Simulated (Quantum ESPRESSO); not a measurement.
# How the atoms of LiO₂ vibrate

LiO₂ in the cubic space group Fm3̄m, a = 4.469 Å. Drawn is one of the zone-centre modes. The arrows give direction and relative size of each atom's displacement. Modes computed with LDA in Quantum ESPRESSO by linear response, at the computed lattice constants.

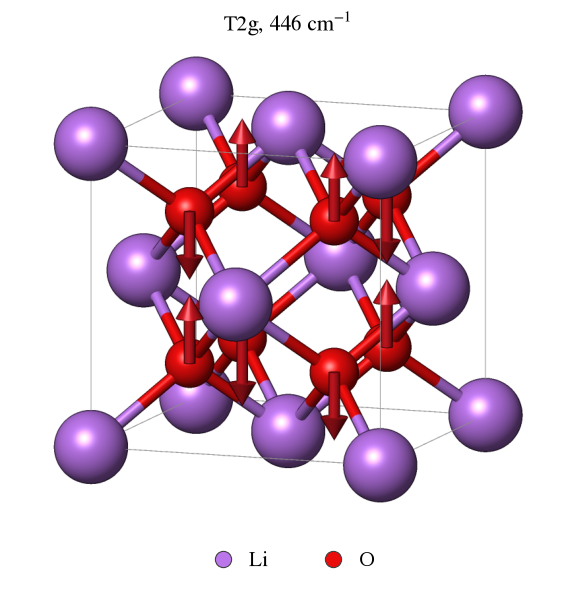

The T2g mode at 446 cm⁻¹ is threefold, so the motion can also point elsewhere; in it only O atoms move.

Measured cost of this study's runs, whether or not they are used above (LDA, LiO2, 3 atoms, k-mesh 12×12×12, cutoff 50 Ry), all on 8 MPI ranks of Arm Neoverse V2, shared host:

| program | run | wall time |
| --- | --- | --- |
| Quantum ESPRESSO's pw.x | SCF | 2.7 s |
| Quantum ESPRESSO's ph.x | phonons by linear response | 37 s |

Each time is that of one step. Some steps read the files of earlier runs, which need not all be listed here.

[This study's Quantum ESPRESSO runs used version 7.5.]
